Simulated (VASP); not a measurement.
**How k-mesh and smearing change a VASP run on Cr3B4**

A convergence test on Cr3B4: the k-mesh and smearing. The series runs use PBEsol. The k-mesh tried: 2 2 2; 3 3 3; 4 4 4; 5 5 5; 7 7 7; 9 9 9; 11 11 11; 14 14 14. The smearing tried: ISMEAR = 0, SIGMA = 0.01; ISMEAR = 0, SIGMA = 0.05; ISMEAR = 0, SIGMA = 0.1; ISMEAR = 0, SIGMA = 0.2; ISMEAR = 0, SIGMA = 0.5; ISMEAR = 2, SIGMA = 0.01; ISMEAR = 2, SIGMA = 0.05; ISMEAR = 2, SIGMA = 0.1; ISMEAR = 2, SIGMA = 0.2; ISMEAR = 2, SIGMA = 0.5; ISMEAR = -5. The start is a cell from a database of measured crystal structures.

Method: PBEsol, spin-polarised from a ferromagnetic start; plane waves and PAW (Cr_pv, B), in VASP 6.6.1.

### Step 1. The starting structure

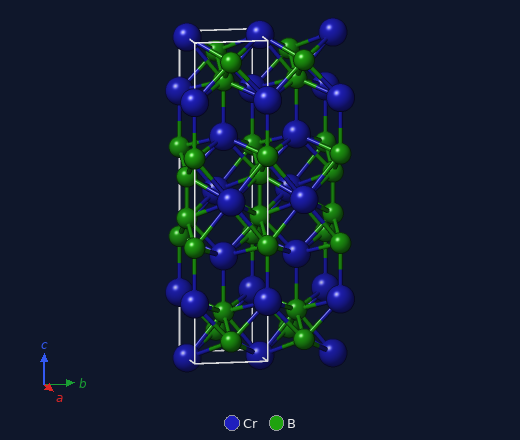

The starting structure, seen slightly off an axis (chromium blue, boron green). 1×2×1 cells are drawn. This picture shows the conventional cell, with its axes. Some periodic images of atoms are drawn too.

Coordinates:

```cif
data_structure
_symmetry_space_group_name_H-M 'Immm'
_symmetry_Int_Tables_number 71
_cell_length_a 2.9520
_cell_length_b 2.9860
_cell_length_c 13.0200
_cell_angle_alpha 90.000
_cell_angle_beta 90.000
_cell_angle_gamma 90.000
_cell_volume 114.77
loop_
_atom_site_label
_atom_site_type_symbol
_atom_site_symmetry_multiplicity
_atom_site_Wyckoff_symbol
_atom_site_fract_x
_atom_site_fract_y
_atom_site_fract_z
_atom_site_occupancy
Cr1 Cr 4 i 0.50000 0.50000 0.68610 1
Cr2 Cr 2 b 0.50000 0.00000 0.00000 1
B1 B 4 i 0.50000 0.50000 0.86070 1
B2 B 4 j 0.00000 0.50000 0.93510 1
```

### Step 2. K-mesh: 2 2 2

The sum over the zone converges with the mesh, fast for insulators and slowly for metals. PBEsol restores the gradient expansion of exchange and is tuned for the cells of solids.

Contents of INCAR:

```
SYSTEM = Cr3B4
PREC = Accurate
ENCUT = 420
EDIFF = 1E-06
NELM = 100
ISMEAR = -1
SIGMA = 0.05
LREAL = .FALSE.
ALGO = Normal
GGA = PS
NBANDS = 40
ISPIN = 2
MAGMOM = 3 3 3 0 0 0 0
LASPH = .TRUE.
LMAXMIX = 4
LORBIT = 11
LWAVE = .FALSE.
LCHARG = .FALSE.
NCORE = 8
ISIF = 2
```

Contents of POSCAR:

```
Cr3B4
1.0
   -2.9520000000      0.0000000000      0.0000000000
    0.0000000000      2.9860000000      0.0000000000
    1.4760000000     -1.4930000000     -6.5100000000
Cr B
3 4
Direct
    0.8139000000      0.8139000000      0.6278000000
    0.1861000000      0.1861000000      0.3722000000
    0.5000000000      0.0000000000      0.0000000000
    0.6393000000      0.6393000000      0.2786000000
    0.3607000000      0.3607000000      0.7214000000
    0.0649000000      0.5649000000      0.1298000000
    0.9351000000      0.4351000000      0.8702000000
```

Contents of KPOINTS:

```
Automatic mesh
0
Gamma
2 2 2
0 0 0
```

PAW data sets: Cr_pv and B (PBE family, release 64).

The run is started by

```console
mpirun -np 8 vasp_std
```

The log of the run:

```text
[banner, memory and clock lines left out]
running    8 mpi-ranks, on    1 nodes
 distrk:  each k-point on    8 cores,    1 groups
 distr:  one band on    8 cores,    1 groups

 POSCAR found type information on POSCAR CrB
 POSCAR found :  2 types and       7 ions
|                                                                             |
|           W    W    AA    RRRRR   N    N  II  N    N   GGGG   !!!           |
|           W    W   A  A   R    R  NN   N  II  NN   N  G    G  !!!           |
|           W    W  A    A  R    R  N N  N  II  N N  N  G       !!!           |
|           W WW W  AAAAAA  RRRRR   N  N N  II  N  N N  G  GGG   !            |
|           WW  WW  A    A  R   R   N   NN  II  N   NN  G    G                |
|           W    W  A    A  R    R  N    N  II  N    N   GGGG   !!!           |
|                                                                             |
|     For optimal performance we recommend to set                             |
|       NCORE = 2 up to number-of-cores-per-socket                            |
|     NCORE specifies how many cores store one orbital (NPAR=cpu/NCORE).      |
|     This setting can greatly improve the performance of VASP for DFT.       |
|     The default, NCORE=1 might be grossly inefficient on modern             |
|     multi-core architectures or massively parallel machines. Do your        |
|     Unfortunately you need to use the default for GW and RPA                |
|     calculations (for HF NCORE is supported but not extensively tested      |
|     yet).                                                                   |
|                                                                             |

|                                                                             |
|               ----> ADVICE to this user running VASP <----                  |
|                                                                             |
|     You enforced a specific xc type in the INCAR file but a different       |
|     [... a line on the potential file left out ...]
|     I HOPE YOU KNOW WHAT YOU ARE DOING!                                     |
|                                                                             |

 LDA part: xc-table for (Slater+PW92), standard interpolation
 POSCAR, INCAR and KPOINTS ok, starting setup
 FFT: planning ... GRIDC
 FFT: planning ... GRID_SOFT
 FFT: planning ... GRID
 WAVECAR not read
 entering main loop
       N       E                     dE             d eps       ncg     rms          rms(c)
DAV:   1     0.478203815646E+03    0.47820E+03   -0.21842E+04   808   0.117E+03
DAV:   2    -0.446294392365E+02   -0.52283E+03   -0.49333E+03   808   0.395E+02
DAV:   3    -0.735443883731E+02   -0.28915E+02   -0.28077E+02   944   0.103E+02
DAV:   4    -0.740749877793E+02   -0.53060E+00   -0.52756E+00   896   0.131E+01
DAV:   5    -0.740922545033E+02   -0.17267E-01   -0.17259E-01  1128   0.207E+00    0.429E+01
DAV:   6    -0.659854031883E+02    0.81069E+01   -0.85403E+01   936   0.786E+01    0.256E+01
DAV:   7    -0.703943581782E+02   -0.44090E+01   -0.77586E+01   936   0.592E+01    0.281E+01
DAV:   8    -0.618537796881E+02    0.85406E+01   -0.15109E+01   976   0.257E+01    0.942E+00
DAV:   9    -0.614600212386E+02    0.39376E+00   -0.14201E+00   912   0.899E+00    0.341E+00
DAV:  10    -0.615142838540E+02   -0.54263E-01   -0.17337E-01   952   0.257E+00    0.219E+00
DAV:  11    -0.615381307286E+02   -0.23847E-01   -0.40844E-02   952   0.137E+00    0.103E+00
DAV:  12    -0.615414035536E+02   -0.32728E-02   -0.13477E-02  1008   0.974E-01    0.386E-01
DAV:  13    -0.615422733727E+02   -0.86982E-03   -0.34687E-03   968   0.457E-01    0.239E-01
DAV:  14    -0.615423072353E+02   -0.33863E-04   -0.43939E-04  1008   0.188E-01    0.930E-02
DAV:  15    -0.615423519344E+02   -0.44699E-04   -0.54308E-05   936   0.560E-02    0.411E-02
DAV:  16    -0.615423646301E+02   -0.12696E-04   -0.18311E-05  1008   0.353E-02    0.186E-02
DAV:  17    -0.615423663161E+02   -0.16860E-05   -0.36493E-06   824   0.130E-02    0.828E-03
DAV:  18    -0.615423672868E+02   -0.97067E-06   -0.74745E-07   592   0.641E-03
   1 F= -.61542367E+02 E0= -.61524588E+02  d E =-.355590E-01  mag=     0.0001
```

Elapsed: 4.2 s, on 8 MPI ranks of Intel Xeon 6975P-C (Granite Rapids), shared host; peak memory 0.83 GiB; 29 s of CPU time.

Lines that name or quote the potential files are left out of all logs, and their timing lines are given in words.

Parts of OUTCAR (step 2):

```text
ion  position               nearest neighbor table
   1  0.814  0.814  0.628-   7 2.17   7 2.17   5 2.19   5 2.19   5 2.19   5 2.19   4 2.27   2 2.68
                             2 2.68   2 2.68   2 2.68   3 2.84   3 2.84
   2  0.186  0.186  0.372-   6 2.17   6 2.17   4 2.19   4 2.19   4 2.19   4 2.19   5 2.27   1 2.68
                             1 2.68   1 2.68   1 2.68   3 2.84   3 2.84
   3  0.500  0.000  0.000-   6 2.26   6 2.26   6 2.26   6 2.26   7 2.26   7 2.26   7 2.26   7 2.26
                             5 2.35   5 2.35   4 2.35   4 2.35   1 2.84   2 2.84   2 2.84   1 2.84
   4  0.639  0.639  0.279-   6 1.77   6 1.77   2 2.19   2 2.19   2 2.19   2 2.19   1 2.27   3 2.35
                             3 2.35
   5  0.361  0.361  0.721-   7 1.77   7 1.77   1 2.19   1 2.19   1 2.19   1 2.19   2 2.27   3 2.35
                             3 2.35
   6  0.065  0.565  0.130-   7 1.69   4 1.77   4 1.77   2 2.17   2 2.17   3 2.26   3 2.26   3 2.26
                             3 2.26
   7  0.935  0.435  0.870-   6 1.69   5 1.77   5 1.77   1 2.17   1 2.17   3 2.26   3 2.26   3 2.26
                             3 2.26

  LATTYP: Found a body centered orthorhombic cell.
 ALAT       =     2.9520000000
 B/A-ratio  =     1.0115176152
 C/A-ratio  =     4.4105691057

 Subroutine GETGRP returns: Found  8 space group operations
 (whereof  8 operations were pure point group operations)

The static configuration has the point symmetry D_2h.

 Found      5 irreducible k-points:

   k-points           NKPTS =      5   k-points in BZ     NKDIM =      5   number of bands    NBANDS=     40

   dimension x,y,z NGX =    20 NGY =   20 NGZ =   48
   dimension x,y,z NGXF=    40 NGYF=   40 NGZF=   96

   ENCUT  =  420.0 eV  30.87 Ry    5.56 a.u.   4.93  4.99 11.43*2*pi/ulx,y,z

   NELECT =      48.0000    total number of electrons

 k-points in reciprocal lattice and weights: Automatic mesh
   0.00000000  0.00000000  0.00000000       0.125
   0.50000000  0.00000000  0.00000000       0.250
   0.00000000  0.50000000  0.00000000       0.250
   0.50000000  0.50000000  0.00000000       0.250
   0.00000000  0.00000000  0.50000000       0.125

 average (electrostatic) potential at core
       1 -66.2100       2 -66.2100       3 -66.5567       4 -22.3016       5 -22.3016
       6 -22.3566       7 -22.3566

 E-fermi :  10.6661

 spin component 1
 k-point     1 :       0.0000    0.0000    0.0000
  band No.  band energies     occupation
    ...
     21       8.2795      1.00000
     22       9.8805      1.00000
     23       9.9475      1.00000
     24      10.2515      0.99975
     25      10.3321      0.99874
     26      10.9638      0.00259
     27      10.9738      0.00212
     28      11.7017      0.00000
     29      12.0119      0.00000
     30      12.1693      0.00000
    ...

 k-point     2 :       0.5000    0.0000    0.0000
  band No.  band energies     occupation
    ...
     20       7.6647      1.00000
     21       8.0604      1.00000
     22       9.5109      1.00000
     23       9.8064      1.00000
     24       9.8261      1.00000
     25      10.7990      0.06551
     26      10.8033      0.06042
     27      11.0456      0.00050
     28      11.2159      0.00002
     29      11.6355      0.00000
    ...

 k-point     3 :       0.0000    0.5000    0.0000
  band No.  band energies     occupation
    ...
     21       8.5461      1.00000
     22       8.8765      1.00000
     23       9.5201      1.00000
     24       9.5901      1.00000
     25      10.5615      0.89015
     26      10.8026      0.06119
     27      11.1931      0.00003
     28      11.3415      0.00000
     29      11.3686      0.00000
     30      12.5687      0.00000
    ...

 k-point     4 :       0.5000    0.5000    0.0000
  band No.  band energies     occupation
    ...
     18       6.0353      1.00000
     19       6.4490      1.00000
     20       6.6682      1.00000
     21       8.1970      1.00000
     22       8.1971      1.00000
     23      11.0172      0.00089
     24      11.2454      0.00001
     25      11.2547      0.00001
     26      11.3045      0.00000
     27      11.3400      0.00000
    ...

 k-point     5 :       0.0000    0.0000    0.5000
  band No.  band energies     occupation
    ...
     22      10.0155      1.00000
     23      10.0728      0.99999
     24      10.2333      0.99983
     25      10.5937      0.80947
     26      10.8586      0.02082
     27      10.8972      0.00972
     28      11.0182      0.00087
     29      11.1312      0.00009
     30      11.7297      0.00000
     31      13.1267      0.00000
    ...

 spin component 2
 k-point     1 :       0.0000    0.0000    0.0000
  band No.  band energies     occupation
    ...
     21       8.2800      1.00000
     22       9.8805      1.00000
     23       9.9480      1.00000
     24      10.2506      0.99975
     25      10.3340      0.99870
     26      10.9653      0.00251
     27      10.9751      0.00206
     28      11.6999      0.00000
     29      12.0140      0.00000
     30      12.1675      0.00000
    ...

  Total       -0.9039273     -6.1282947     -6.2539545     -0.0000000      0.0000000      0.0000000
  in kB      -25.2381155   -171.1051504   -174.6136353     -0.0000000      0.0000000      0.0000000
  external PRESSURE =    -123.6523004 kB  Pullay stress =       0.0000000 kB

  energy-cutoff  :      420.00
  volume of cell :       57.38
      direct lattice vectors                 reciprocal lattice vectors
    -2.952000000  0.000000000  0.000000000    -0.338753388  0.000000000 -0.076804916
     0.000000000  2.986000000  0.000000000     0.000000000  0.334896182 -0.076804916
     1.476000000 -1.493000000 -6.510000000     0.000000000  0.000000000 -0.153609831

 POSITION                                       TOTAL-FORCE (eV/Angst)
 -----------------------------------------------------------------------------------
     -1.47600      1.49300     -4.08698         0.000000     -0.000000     -0.548276
     -0.00000      0.00000     -2.42302        -0.000000      0.000000      0.548276
     -1.47600      0.00000      0.00000         0.000000      0.000000      0.000000
     -1.47600      1.49300     -1.81369        -0.000000      0.000000     -0.001057
      0.00000      0.00000     -4.69631         0.000000     -0.000000      0.001057
      0.00000      1.49300     -0.84500        -0.000000      0.000000     -1.101669
     -1.47600      0.00000     -5.66500         0.000000     -0.000000      1.101669
 -----------------------------------------------------------------------------------
    total drift:                                0.000000     -0.000000     -0.000000

  FREE ENERGIE OF THE ION-ELECTRON SYSTEM (eV)
  ---------------------------------------------------
  free  energy   TOTEN  =       -61.5423672868 eV

  energy  without entropy=      -61.5068082754  energy(sigma->0) =      -61.52458778

 total charge
# of ion       s       p       d       tot
------------------------------------------
    1        0.323   6.439   4.318  11.080
    2        0.323   6.439   4.318  11.080
    3        0.282   6.384   4.379  11.046
    4        0.692   1.239   0.000   1.930
    5        0.692   1.239   0.000   1.930
    6        0.683   1.354   0.000   2.037
    7        0.683   1.354   0.000   2.037
--------------------------------------------------
tot          3.678  24.447  13.015  41.140

 magnetization (x)
# of ion       s       p       d       tot
------------------------------------------
    1        0.000   0.000   0.001   0.001
    2        0.000   0.000   0.001   0.001
    3       -0.000  -0.000  -0.003  -0.003
    4       -0.000   0.000   0.000   0.000
    5       -0.000   0.000   0.000   0.000
    6        0.000   0.000   0.000   0.000
    7        0.000   0.000   0.000   0.000
--------------------------------------------------
tot         -0.000   0.000   0.000   0.000

[... 4 further parts left out ...]
```

The moments of the start collapse, so the state is non-magnetic; other starts or orders were not tried. The PAW data sets were made with PBE, which is usual practice but a small mismatch for other functionals.

This step gave:

* electronic steps: 18
* electrons: 48
* bands: 40
* irreducible k points: 5
* symmetry operations: 8
* free energy (TOTEN): -61.5424 eV
* energy at zero smearing: -61.5246 eV
* Fermi energy: 10.67 eV
* pressure: -12.37 GPa
* metallic: yes

Spin moment in the PAW sphere by atom:

```tsv
atom	spin moment in the PAW sphere (μB)
Cr1	0.0010
Cr2	0.0010
Cr3	-0.0030
B4	0.0000
B5	0.0000
B6	0.0000
B7	0.0000
```

The series starts at -8.7892 eV an atom and -12.37 GPa, after 18 cycles in 4.2 s.

### Step 3. K-mesh: 3 3 3

INCAR: that of step 2 with these lines changed.

```diff
@@ -18,3 +18,4 @@
 LCHARG = .FALSE.
-NCORE = 8
+KPAR = 2
+NCORE = 4
 ISIF = 2
```

POSCAR is that of step 2.

Contents of KPOINTS:

```
Automatic mesh
0
Gamma
3 3 3
0 0 0
```

The run is started by

```console
mpirun -np 8 vasp_std
```

The log of the run:

```text
[banner, memory and clock lines left out]
running    8 mpi-ranks, on    1 nodes
[...]
[... a notice as in an earlier step ...]

 LDA part: xc-table for (Slater+PW92), standard interpolation
 POSCAR, INCAR and KPOINTS ok, starting setup
[...]
entering main loop
       N       E                     dE             d eps       ncg     rms          rms(c)
DAV:   1     0.473932844419E+03    0.47393E+03   -0.22040E+04  1288   0.118E+03
DAV:   2    -0.468103203704E+02   -0.52074E+03   -0.49317E+03  1312   0.396E+02
DAV:   3    -0.740883732934E+02   -0.27278E+02   -0.26570E+02  1464   0.101E+02
DAV:   4    -0.745484890216E+02   -0.46012E+00   -0.45871E+00  1496   0.125E+01
[...]
DAV:  17    -0.621518844269E+02   -0.35495E-05   -0.50554E-05  1480   0.449E-02    0.382E-02
DAV:  18    -0.621518894780E+02   -0.50510E-05   -0.21137E-05  1624   0.384E-02    0.129E-02
DAV:  19    -0.621518899000E+02   -0.42205E-06   -0.11803E-06  1088   0.740E-03
   1 F= -.62151890E+02 E0= -.62131441E+02  d E =-.408985E-01  mag=     1.4596
```

It took 4.8 s on 8 MPI ranks; peak memory 0.99 GiB; 34 s of CPU time.

From OUTCAR (step 3):

```text
  Total       -3.7489453     -5.6993650     -4.4024905      0.0000000      0.0000000      0.0000000
  in kB     -104.6724877   -159.1292101   -122.9198068      0.0000000      0.0000000      0.0000000
  external PRESSURE =    -128.9071682 kB  Pullay stress =       0.0000000 kB

 POSITION                                       TOTAL-FORCE (eV/Angst)
 -----------------------------------------------------------------------------------
     -1.47600      1.49300     -4.08698         0.000000      0.000000      0.021546
     -0.00000      0.00000     -2.42302        -0.000000     -0.000000     -0.021546
     -1.47600      0.00000      0.00000         0.000000      0.000000      0.000000
     -1.47600      1.49300     -1.81369         0.000000      0.000000     -0.212671
      0.00000      0.00000     -4.69631         0.000000      0.000000      0.212671
      0.00000      1.49300     -0.84500        -0.000000      0.000000     -0.316760
     -1.47600      0.00000     -5.66500         0.000000     -0.000000      0.316760
 -----------------------------------------------------------------------------------
    total drift:                                0.000000     -0.000000     -0.000000

  FREE ENERGIE OF THE ION-ELECTRON SYSTEM (eV)
  ---------------------------------------------------
  free  energy   TOTEN  =       -62.1518899000 eV

  energy  without entropy=      -62.1109914335  energy(sigma->0) =      -62.13144067

 magnetization (x)
# of ion       s       p       d       tot
------------------------------------------
    1       -0.000  -0.002   0.176   0.174
    2       -0.000  -0.002   0.176   0.174
    3        0.006   0.008   1.136   1.150
    4       -0.002  -0.015   0.000  -0.017
    5       -0.002  -0.015   0.000  -0.017
    6       -0.003  -0.012   0.000  -0.016
    7       -0.003  -0.012   0.000  -0.016
--------------------------------------------------
tot         -0.006  -0.050   1.488   1.432

[... 1 part as in an earlier step ...]

[... 2 further parts left out ...]
[key lines of the parts left out:]
E-fermi :  10.4818
```

The magnetic state follows from one typed start and may not be the lowest.

Against the run before the energy moves by -86.69 meV an atom and the pressure by -0.53 GPa, after 19 cycles in 4.8 s.

(Continued in part 2 of 5.)

[Lines on the potential files, build, host, timing and source positions are cut from VASP's logs without a mark.]

[Logs are printed without paths, hosts, clocks, repeated set-up lines and the standing remarks that a program may print on its own settings, such as how far it seeks lower states.]

[Hosts, paths, dates, database ids (printed as entryN), source tags and the programs' standing remarks are cut or masked in the printed files.]

[A measured line is paired with the nearest computed mode of its activity, which favours agreement.]

[In band tables of VASP the shares of atoms and orbitals are scaled to a sum of 1 inside the atoms' spheres.]
